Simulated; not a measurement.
**Run report: TiB, single-point calculation**

TiB (2 atoms in the cell), computed with DFT PBEsol, scalar-relativistic, plane waves, PAW, no spin polarisation.

The structure derives from an entry of the Crystallography Open Database. It belongs to a series of runs on one base structure; here: ratio of the length along z to the lengths across it x 0.96, volume and fractional coordinates fixed.

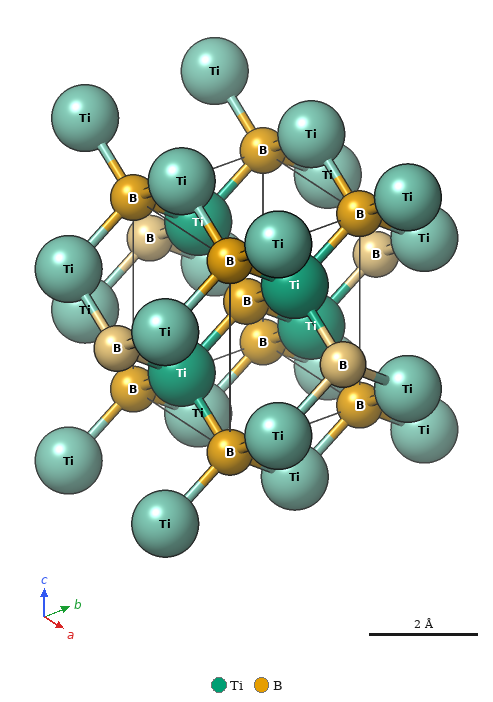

The input geometry (ball-and-stick view of the cell 2 times as large as that of the calculation, set on its symmetry axes, seen at an oblique angle; neighbours outside the cell are drawn fainter). An atom can appear more than once, as a periodic image.

## Input
```yaml
crystal:
  lattice:
    - [0.0, 2.1297843988, 2.0445930228]
    - [2.1297843988, 0.0, 2.0445930228]
    - [2.1297843988, 2.1297843988, 0.0]
  atoms:
    - { symbol: Ti, position: [0.75, 0.75, 0.75] }
    - { symbol: B, position: [0.0, 0.0, 0.0] }
basis:
  ecutwfc: 420
kpoints:
  mp_grid: { grid: [22, 22, 22] }
hamiltonian:
  xc: pbesol
scf:
  occupations: { method: gaussian, width: 0.15 }
output:
  forces: true
  stress: true
  eigenvalues: true
  write_density: true
  write_potential: true
  elf: true
  volumetric_format: npy
```

Machine: 1 thread of Arm Neoverse V2, 24 GiB of memory available, shared host.

Launch command:
```bash
dft run input.yaml --threads 1 --pin off --max-ram 2560MiB --backend cpu --events-out ev --progress --plain --runs-dir out
```

## Log
```
Engine: dft, aarch64-unknown-linux-gnu
Pseudopotentials: kind: paw
Pseudopotential: Ti, paw, valence charge 12, recommended cutoff 420 eV (normal), Ti.paw
Pseudopotential: B, paw, valence charge 3, recommended cutoff 420 eV (normal), B.paw
Functional definition: PBEsol
  exchange = pbesol_x
  correlation = pbesol_c
Crystal: 2 atoms, lattice volume = 18.548 Å³
Basis set: ecut = 420 eV, 339 PW (Γ), exchange–correlation on 40×40×48 points (8 copies of the dense FFT grid, shifted against one another)
Bands: 12, of which v1, the nominal top of the filled ones, is band 8 counted from 1 (7 counted from 0)
Symmetry: 8 space group operations
Space group: I-4m2 (ITA 119), of the structure as read, at distance tolerance 2.6e-5 Å
k-points: 834 of 10648 (time reversal used)
Non-local potential: Ti, projectors of the file, l = 0: 3, l = 1: 2, l = 2: 3, l = 3: 1
Non-local potential: B, projectors of the file, l = 0: 2, l = 1: 2, l = 2: 1
PAW form: soft (Blöchl's): semilocal exchange-correlation on the pseudo side does not see the compensation charge
PAW frozen core: Ti, regenerated for the run's functional, and the local potential with it (the file was generated under x = pbe(κ = 0.804, μ = 0.2195149727645171), c = pbe(β = 0.06672455060314922))
PAW frozen core: B, regenerated for the run's functional, and the local potential with it (the file was generated under x = pbe(κ = 0.804, μ = 0.2195149727645171), c = pbe(β = 0.06672455060314922))
PAW one-centre angular grid: Ti, 590 points (default); XC on 64 Gauss nodes
PAW one-centre angular grid: B, 110 points (default); XC on 64 Gauss nodes
Initial density: superposition of atomic densities (neutral atoms: chi_scale 0, normalization atom), corrected by the library's trained network
Initial wavefunctions: pseudopotential atomic-orbital guess
Functional: x = pbesol(κ = 0.804, μ = 0.12345679012345678), c = pbesol(β = 0.046)
SCF iter   1: F=—  HF=-2622.318968 eV  |F-HF|=—  |Δ(HF+E_count)|=         —  Δρ=1.10e-2  dr2=2.13e-2  ethr=1.77e-3  ⟨swp⟩=4.8  Hψ=52149  notcnv=0
preconditioner: auto → none  [metal: Δε(μ)=0.004 eV  Ē_g=7.992 eV  σ=0.150 eV  W_gap=0.01  n_scr=8 (ndim 8)  ℏωp=22.8 eV  f_vac=0.000  D(μ)=0.99/eV (n_scr^D=14)  sad-step TF]
SCF iter   2: F=—  HF=-2622.315856 eV  |F-HF|=—  |Δ(HF+E_count)|=   3.11e-3  Δρ=7.16e-3  dr2=9.54e-3  ethr=1.42e-4  ⟨swp⟩=1.0  Hψ=16680  notcnv=0
SCF iter   3: F=—  HF=-2622.313449 eV  |F-HF|=—  |Δ(HF+E_count)|=   2.41e-3  Δρ=4.74e-4  dr2=1.70e-5  ethr=6.36e-5  ⟨swp⟩=2.0  Hψ=12692  notcnv=0
SCF iter   4: F=—  HF=-2622.313452 eV  |F-HF|=—  |Δ(HF+E_count)|=   2.92e-6  Δρ=8.90e-5  dr2=6.89e-7  ethr=1.13e-7  ⟨swp⟩=2.4  Hψ=16121  notcnv=0
iter 5 did not close the SCF: its close was put off for the readings that it lacked (scf_convergence_deferred on its scf_iter line)
SCF iter   5: F=-2622.313452 eV  HF=-2622.313452 eV  |F-HF|=3.76e-10  |Δ(HF+E_count)|=   9.25e-8  Δρ=7.47e-6  dr2=3.24e-9  ethr=4.59e-9  ⟨swp⟩=3.0  Hψ=16194  notcnv=0
SCF iter   6: F=-2622.313452 eV  HF=-2622.313452 eV  |F-HF|=5.28e-11  |Δ(HF+E_count)|=  2.77e-11  Δρ=7.30e-7  dr2=5.81e-11  ethr=2.16e-11  ⟨swp⟩=5.8  Hψ=53674  notcnv=0
SCF 1 converged in 6 iterations: F = -2622.313452 eV  dr2 = 5.81e-11
  greatest PAW one-centre occupation: 0.999 electrons in one spin orbital (limit 2), on the Ti atom at site 0 (counted from 0), in its partial waves of l = 0
```

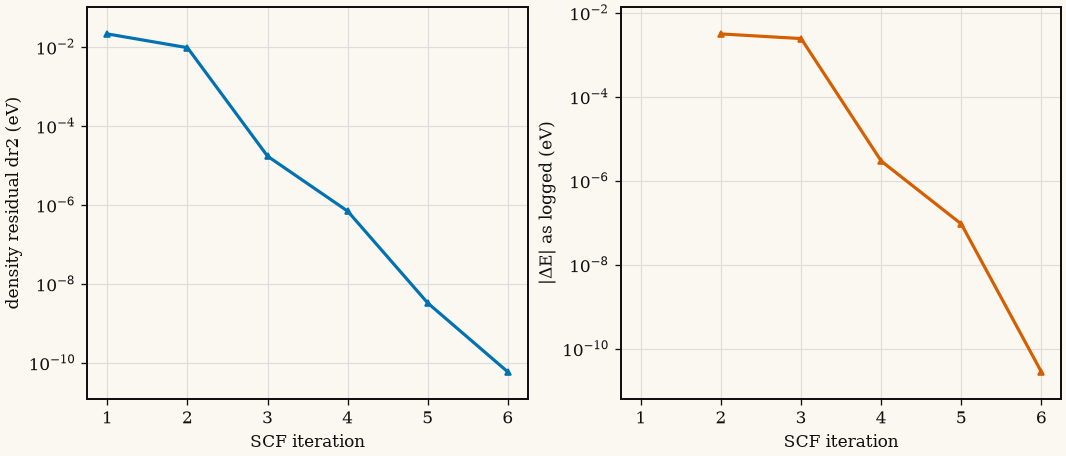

Convergence of the self-consistent field: density residual dr2 and size of the energy change against the SCF iteration. The residual falls at every step.

```
SCF converged after 6 iterations
Free energy (F): -2622.313452 eV
Harris-Foulkes:  -2622.313452 eV  (|F-HF|=5.28e-11)
Internal energy: -2622.302279 eV  (E = F + TS)
E sigma→0 (E₀):  -2622.307866 eV
Entropy (-TS):   -0.011173 eV (-5.586 meV/atom)
Fermi energy:    15.198232 eV
--- Per-component energies (eV) ---
  E_band       = -88.114831
  E_kinetic    = 342.489425
  E_local      = -798.813913  (includes V_loc(G=0)·N_el)
  E_nonlocal   = 28.111443
  E_hartree    = 343.473517
  E_xc         = -134.413076
  E_vxc        = -167.115174  (∫ρ·V_xc dr)
  E_paw        = -1102.273102  (= ΣΔE_a)
  E_vpaw       = -179.733537  (= ΣTr[D̂ρ^β])
  E_aug_tail   = 0.000114  (compensation charges beyond the density's cutoff)
  E_ewald      = -1301.030782
  E_core_change = 0.154095  (= ΣΔE_core)
  E_smearing   = -0.011173  (= −TS)
  E_closure    = 0.000000  (closes the sum)
  Σ components = -2622.313452   (vs F -2622.313452, Δ=0.00e0)
--- Forces (eV/Å), atoms counted from 1 ---
  atom   1  Ti     0.00000000    -0.00000000     0.00000000
  atom   2  B     -0.00000000    -0.00000000     0.00000000
  max |Σ_I F_I| component: 5.55e-16 eV/Å
--- Stress (GPa, compression-positive) ---
      115.708419      -0.000000       0.000000
        0.000000     115.708419       0.000000
       -0.000000       0.000000     105.312786
  P = ⅓ Tr σ = 112.2432 GPa (1122.432 kbar)
--- Band table (eV; the first three rows and the last of 834) ---
  k-point 0: bands = ["-39.3788", "-15.6293", "-15.6293", "-15.5932", "6.2674", "13.2145", "13.2145", "13.3528", "18.2067", "18.6653", "27.4595", "27.7436"]
  k-point 1: bands = ["-39.3763", "-15.6421", "-15.6321", "-15.5994", "6.3259", "13.2044", "13.2395", "13.3655", "18.1842", "18.6357", "27.4639", "27.7505"]
  k-point 2: bands = ["-39.3692", "-15.6866", "-15.6404", "-15.6101", "6.4987", "13.1499", "13.3103", "13.4284", "18.1272", "18.5568", "27.2588", "27.8344"]
  k-point 833: bands = ["-39.2052", "-16.3168", "-15.9730", "-15.9730", "10.4585", "10.8641", "16.6358", "16.9568", "16.9568", "19.8988", "21.2763", "21.2763"]
```

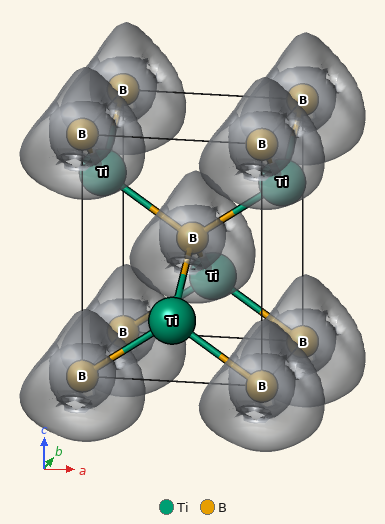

Isosurface of the electron localisation function at 0.6 (grey), seen slightly off an axis. Only the valence region is drawn (cores and ρ < 0.01 e/Å³ removed). Sticks mark near contacts. The outline is the cell set on symmetry axes. Profiles from the grid: Ti–B (1.82 Å): the ELF peaks at about 0.60 in the valence shell of B, 0.6 Å from its nucleus, and drops to about 0.35 between the two atoms. In a PAW calculation such maps are meaningful between the atoms, not at the nuclei.

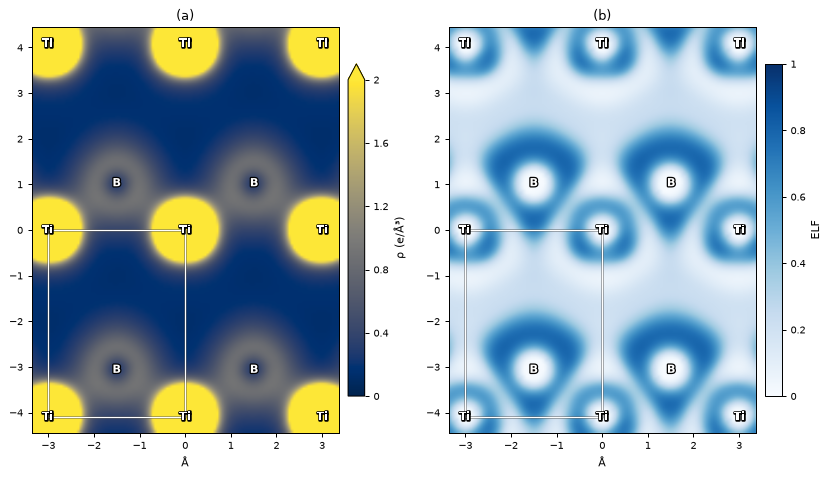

(a) valence electron density; (b) ELF on the (100) plane of the conventional cell. Ti–B (1.82 Å): the density is about 0.98 e/Å³ at the midpoint, with its minimum of 0.86 e/Å³ about 1.0 Å from Ti; the ELF peaks at about 0.60 in the valence shell of B, 0.6 Å from its nucleus, and drops to about 0.35 between the two atoms. Away from the nuclei the density in this plane falls to 0.13 e/Å³ at its lowest. The strong features right at Ti lie inside the PAW spheres (semicore, d or f shells) and say nothing about bonding.

## Summary

```json
{"quantity": "outcome", "value": "converged"}
{"quantity": "space group (tolerance 0.01 Å)", "value": "I-4m2 (119)"}
{"quantity": "electrons treated", "value": "15"}
{"quantity": "free energy", "value": "−2622.3135 eV"}
{"quantity": "Fermi energy", "value": "15.198 eV"}
{"quantity": "gap on the k-point mesh", "value": "none (metallic)"}
{"quantity": "pressure", "value": "112.24 GPa"}
{"quantity": "largest force (length of the vector)", "value": "under 0.001 eV/Å"}
{"quantity": "wall time", "value": "20 s"}
{"quantity": "peak memory", "value": "0.5 GiB"}
```

The cell is under a pressure of 112 GPa at this level, so it is not at its equilibrium volume.
